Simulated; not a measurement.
**Single-point calculation, with input and output: TlIO$_{3}$**

TlIO$_{3}$ (R3m, 5 atoms in the cell), computed with DFT PBE, scalar-relativistic, plane waves, PAW; levels and slopes on a dense k mesh at the converged density, no spin polarisation.

The structure derives from a Materials Project entry. Figures and captions count atoms from 1; the log counts them from 0 in places.

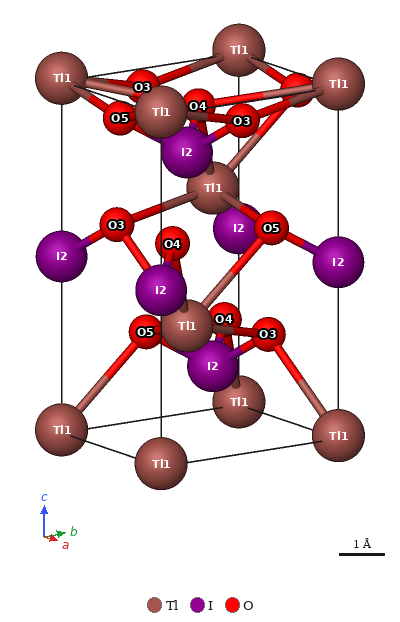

Fig. 1: The input geometry (ball-and-stick view of the cell 3 times as large as that of the calculation, set on its symmetry axes, seen slightly off an axis; atoms are numbered from 1 in the order of the input).

## The input
```yaml
crystal:
  lattice:
    - [3.15079258, 1.81911094, 2.65543359]
    - [-3.15079258, 1.81911094, 2.65543359]
    - [0.0, -3.63822189, 2.65543359]
  atoms:
    - { symbol: Tl, position: [0.00875085, 0.00875085, 0.00875085] }
    - { symbol: I, position: [0.50186733, 0.50186733, 0.50186733] }
    - { symbol: O, position: [0.90328765, 0.46189709, 0.46189709] }
    - { symbol: O, position: [0.46189709, 0.90328765, 0.46189709] }
    - { symbol: O, position: [0.46189709, 0.46189709, 0.90328765] }
basis:
  ecutwfc: 420
kpoints:
  mp_grid: { grid: [12, 12, 12] }
hamiltonian:
  xc: pbe
  pseudopotentials: { kind: paw }
scf:
  occupations: { method: gaussian, width: 0.05 }
output:
  forces: true
  eigenvalues: true
  eigenstates:
    nscf_kmesh: { grid: [18, 18, 18] }
    top_band: c6
    de_dk: true
    localisation: true
  stress: true
checkpoint:
  write: ck
  compress: false
  write_wavefunctions: false
  write_every: 100000
```

Hardware: 2 threads of Arm Neoverse N1, 98 GiB of memory available, shared host.

Command:
```bash
dft run input.yaml --threads 2 --pin off --max-ram 5120MiB --backend cpu --events-out ev --progress --plain --runs-dir out
```

## The program's output
```
Engine: dft, aarch64-unknown-linux-gnu
Pseudopotentials: kind: paw
Pseudopotential: Tl, paw, valence charge 13, recommended cutoff 420 eV (normal), Tl.paw
Pseudopotential: I, paw, valence charge 17, recommended cutoff 420 eV (normal), I.paw
Pseudopotential: O, paw, valence charge 6, recommended cutoff 420 eV (normal), O.paw
Functional definition: PBE
  parameter kappa = 0.804
  parameter beta = 0.06672455060314922
  exchange = pbe_x(kappa = kappa, mu = beta*pi^2/3)
  correlation = pbe_c(beta = beta)
Crystal: 5 atoms, lattice volume = 91.320 Å³
Basis set: ecut = 420 eV, 1779 PW (Γ), exchange–correlation on 64×64×64 points (8 copies of the dense FFT grid, shifted against one another)
Bands: 29, of which v1, the nominal top of the filled ones, is band 24 counted from 1 (23 counted from 0)
Symmetry: 6 space group operations
Space group: R3m (ITA 160), of the structure as read, at distance tolerance 4.5e-5 Å
k-points: 189 of 1728 (time reversal used)
Non-local potential: Tl, projectors of the file, l = 0: 2, l = 1: 2, l = 2: 2, l = 3: 1
Non-local potential: I, projectors of the file, l = 0: 2, l = 1: 2, l = 2: 2, l = 3: 2
Non-local potential: O, projectors of the file, l = 0: 2, l = 1: 2, l = 2: 1
PAW form: soft (Blöchl's): semilocal exchange-correlation on the pseudo side does not see the compensation charge
PAW one-centre angular grid: Tl, 590 points (default); XC on 64 Gauss nodes
PAW one-centre angular grid: I, 590 points (default); XC on 64 Gauss nodes
PAW one-centre angular grid: O, 110 points (default); XC on 64 Gauss nodes
Initial density: superposition of atomic densities (neutral atoms: chi_scale 0, normalization atom), corrected by the library's trained network
Initial wavefunctions: pseudopotential atomic-orbital guess
Functional: x = pbe(κ = 0.804, μ = 0.2195149727645171), c = pbe(β = 0.06672455060314922)
SCF iter   1: F=—  HF=-20654.485665 eV  |F-HF|=—  |Δ(HF+E_count)|=         —  Δρ=3.32e-3  dr2=1.15e-2  ethr=1.77e-3  ⟨swp⟩=7.5  Hψ=29043  notcnv=0
preconditioner: auto → Resta (q_TF=auto, 2.451 Å⁻¹)  ε∞=4.6  [insulator: Δε(μ)=2.764 eV  Ē_g=12.547 eV  σ=0.050 eV  W_gap=1.00  n_scr=26 (ndim 8)  ℏωp=24.0 eV  f_vac=0.036  D(μ)=0.00/eV (n_scr^D=0)  ε∞_Penn≈4.6]
SCF iter   2: F=—  HF=-20654.484295 eV  |F-HF|=—  |Δ(HF+E_count)|=   1.37e-3  Δρ=1.46e-3  dr2=1.60e-3  ethr=2.40e-5  ⟨swp⟩=2.4  Hψ=11553  notcnv=0  defer=48
SCF iter   3: F=—  HF=-20654.484510 eV  |F-HF|=—  |Δ(HF+E_count)|=   2.15e-4  Δρ=6.53e-4  dr2=3.56e-4  ethr=3.33e-6  ⟨swp⟩=2.4  Hψ=8642  notcnv=0  defer=50
SCF iter   4: F=—  HF=-20654.484590 eV  |F-HF|=—  |Δ(HF+E_count)|=   7.97e-5  Δρ=1.91e-4  dr2=2.83e-5  ethr=7.41e-7  ⟨swp⟩=2.1  Hψ=8139  notcnv=0  defer=50
SCF iter   5: F=—  HF=-20654.484551 eV  |F-HF|=—  |Δ(HF+E_count)|=   3.91e-5  Δρ=5.22e-5  dr2=3.01e-6  ethr=5.89e-8  ⟨swp⟩=2.1  Hψ=8478  notcnv=0  defer=50
SCF iter   6: F=—  HF=-20654.484555 eV  |F-HF|=—  |Δ(HF+E_count)|=   4.54e-6  Δρ=1.83e-5  dr2=2.35e-7  ethr=6.28e-9  ⟨swp⟩=2.0  Hψ=7303  notcnv=0  defer=50
SCF iter   7: F=—  HF=-20654.484555 eV  |F-HF|=—  |Δ(HF+E_count)|=   2.32e-7  Δρ=3.41e-6  dr2=9.73e-9  ethr=4.90e-10  ⟨swp⟩=2.0  Hψ=8550  notcnv=0  defer=50
SCF iter   8: F=—  HF=-20654.484555 eV  |F-HF|=—  |Δ(HF+E_count)|=   1.04e-8  Δρ=9.82e-7  dr2=8.09e-10  ethr=2.03e-11  ⟨swp⟩=2.0  Hψ=8533  notcnv=0  defer=50
SCF iter   9: F=—  HF=-20654.484555 eV  |F-HF|=—  |Δ(HF+E_count)|=  8.99e-10  Δρ=2.73e-7  dr2=5.89e-11  ethr=1.69e-12  ⟨swp⟩=2.0  Hψ=9821  notcnv=0  defer=50
SCF iter  10: F=-20654.484555 eV  HF=-20654.484555 eV  |F-HF|=1.46e-11  |Δ(HF+E_count)|=  3.64e-11  Δρ=5.71e-8  dr2=3.22e-12  ethr=1.00e-12  ⟨swp⟩=11.1  Hψ=30963  notcnv=0
SCF 1 converged in 10 iterations: F = -20654.484555 eV  dr2 = 3.22e-12
  greatest PAW one-centre occupation: 0.999 electrons in one spin orbital (limit 2), on the I atom at site 1 (counted from 0), in its partial waves of l = 2
```

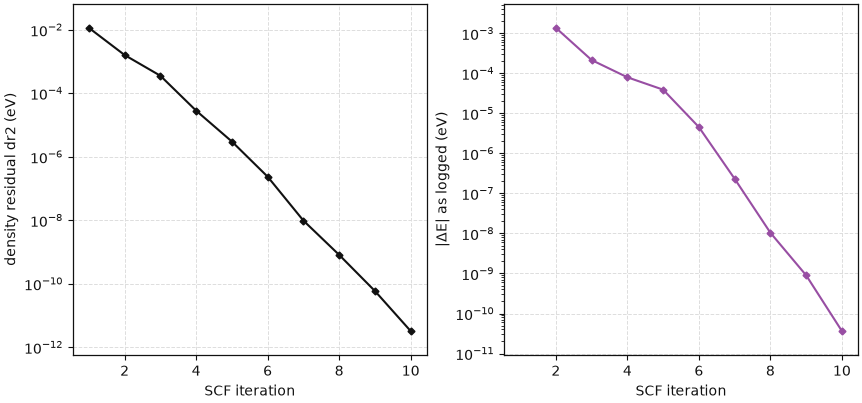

Fig. 2: Convergence of the self-consistent field: density residual dr2 and size of the energy change against the SCF iteration. The residual falls at every step.

```
NSCF: frozen V_eff on 580 k-points
SCF converged after 10 iterations
Free energy (F): -20654.484555 eV
Harris-Foulkes:  -20654.484555 eV  (|F-HF|=1.46e-11)
Internal energy: -20654.484555 eV  (E = F + TS)
E sigma→0 (E₀):  -20654.484555 eV
Fermi energy:    7.578508 eV
--- Per-component energies (eV) ---
  E_band       = -442.963783
  E_kinetic    = 1047.429367
  E_local      = -4150.421495  (includes V_loc(G=0)·N_el)
  E_nonlocal   = 371.015232
  E_hartree    = 1815.762044
  E_xc         = -580.910807
  E_vxc        = -553.635835  (∫ρ·V_xc dr)
  E_paw        = -15450.236327  (= ΣΔE_a)
  E_vpaw       = -788.882660  (= ΣTr[D̂ρ^β])
  E_aug_tail   = 0.007505  (compensation charges beyond the density's cutoff)
  E_ewald      = -3707.130073
  E_smearing   = -0.000000  (= −TS)
  E_closure    = 0.000000  (closes the sum)
  Σ components = -20654.484555   (vs F -20654.484555, Δ=0.00e0)
--- Forces (eV/Å), atoms counted from 1 ---
  atom   1  Tl     0.00000000     0.00000000    -0.03044612
  atom   2  I     -0.00000000     0.00000000    -0.85482589
  atom   3  O      0.55457133     0.32018191     0.29509028
  atom   4  O     -0.55457133     0.32018191     0.29509028
  atom   5  O      0.00000000    -0.64036382     0.29509028
  max |Σ_I F_I| component: 1.18e-6 eV/Å
--- Stress (GPa, compression-positive) ---
        4.602615       0.000000       0.000000
        0.000000       4.602615       0.000000
        0.000000       0.000000       3.507501
  P = ⅓ Tr σ = 4.2376 GPa (42.376 kbar)
--- Band table (eV; the first three rows and the last of 189) ---
  k-point 0: bands = ["-40.6788", "-40.6788", "-40.5627", "-40.5627", "-40.5104", "-13.9469", "-10.8896", "-10.8896", "-3.1182", "-2.8575", "-2.8575", "-2.8155", "-2.8155", "-2.8142", "0.0802", "0.1385", "0.1385", "3.3081", "4.5450", "4.5450", "4.7565", "4.7565", "4.8163", "5.1089", "12.7229", "12.9638", "12.9638", "13.3688", "13.3688"]
  k-point 1: bands = ["-40.6788", "-40.6787", "-40.5627", "-40.5627", "-40.5104", "-13.9360", "-10.9067", "-10.8892", "-3.1997", "-2.8587", "-2.8483", "-2.8171", "-2.8159", "-2.8147", "-0.0177", "0.1466", "0.3917", "3.2374", "4.5049", "4.5728", "4.7758", "4.7764", "4.8695", "5.1129", "12.5590", "12.8496", "12.9359", "13.1541", "13.3430"]
  k-point 2: bands = ["-40.6788", "-40.6787", "-40.5627", "-40.5626", "-40.5104", "-13.9055", "-10.9543", "-10.8880", "-3.3881", "-2.8613", "-2.8366", "-2.8200", "-2.8177", "-2.8145", "-0.0339", "0.1690", "0.8044", "3.0970", "4.4134", "4.5621", "4.8032", "4.8136", "5.0993", "5.1212", "12.0532", "12.5265", "12.8570", "12.9205", "13.2818"]
  k-point 188: bands = ["-40.6783", "-40.6783", "-40.5625", "-40.5625", "-40.5105", "-13.4378", "-11.2030", "-11.2030", "-5.5547", "-2.8107", "-2.8107", "-2.7897", "-2.7801", "-2.7801", "1.8832", "2.1801", "2.1801", "3.4018", "3.4018", "3.7854", "5.2545", "5.2545", "5.6065", "6.1876", "8.9700", "8.9700", "9.9769", "12.4179", "12.4179"]
--- Fermi surface from the table of eigenstates not read: on its mesh, or on one of the eight of every second point, the electrons fill whole bands (an insulator's do; a metal wants a denser output.eigenstates.nscf_kmesh) ---
```

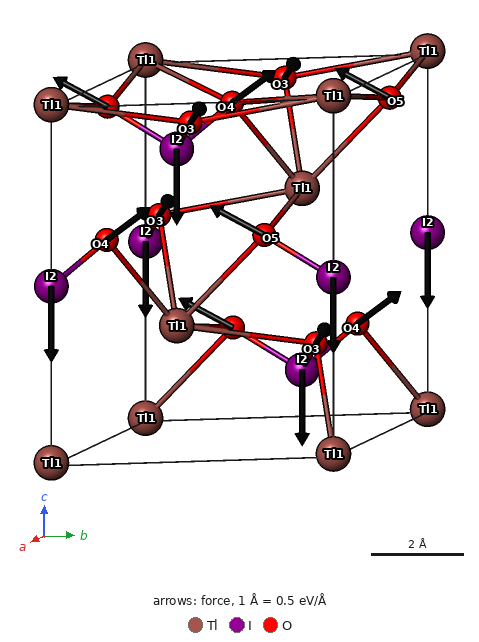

Fig. 3: Forces on the atoms as black arrows (ball-and-stick view of the cell 3 times as large as that of the calculation, set on its symmetry axes, seen slightly off an axis; atoms are numbered from 1 in the order of the input); the smallest are left out. The largest act on I2 (0.85 eV/Å); all 3 O atoms (0.71 eV/Å). The geometry is not a stationary point of this energy.

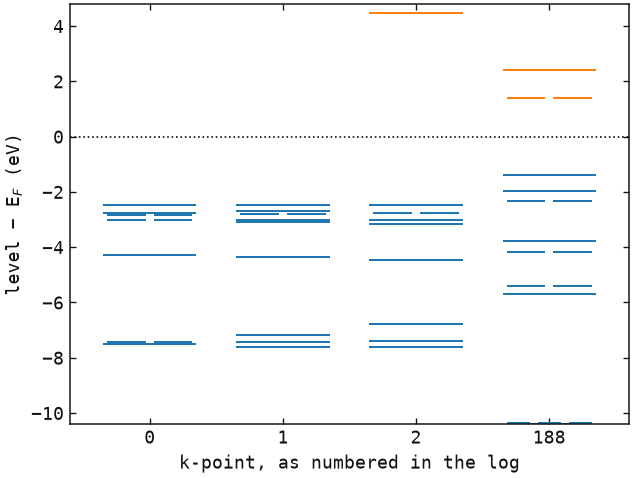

Fig. 4: Kohn–Sham levels near the Fermi level (dotted) at the few k-points that the log prints; levels within 0.02 eV of each other stand side by side. Among these points the highest filled and lowest empty levels are 2.78 eV apart, which is the gap on the mesh.

## Results in brief

| quantity | value |
| --- | --- |
| outcome | converged |
| space group (tolerance 0.01 Å) | R3m (160) |
| electrons treated | 48 |
| free energy | −20654.4846 eV |
| Fermi energy | 7.579 eV |
| gap on the k-point mesh | 2.78 eV |
| pressure | 4.24 GPa |
| largest force (length of the vector) | 0.855 eV/Å |
| wall time | 3.3 min (CPU time 6.5 min) |
| peak memory | 0.94 GiB |

## Remarks

Spin–orbit coupling is left out, which matters for Tl.
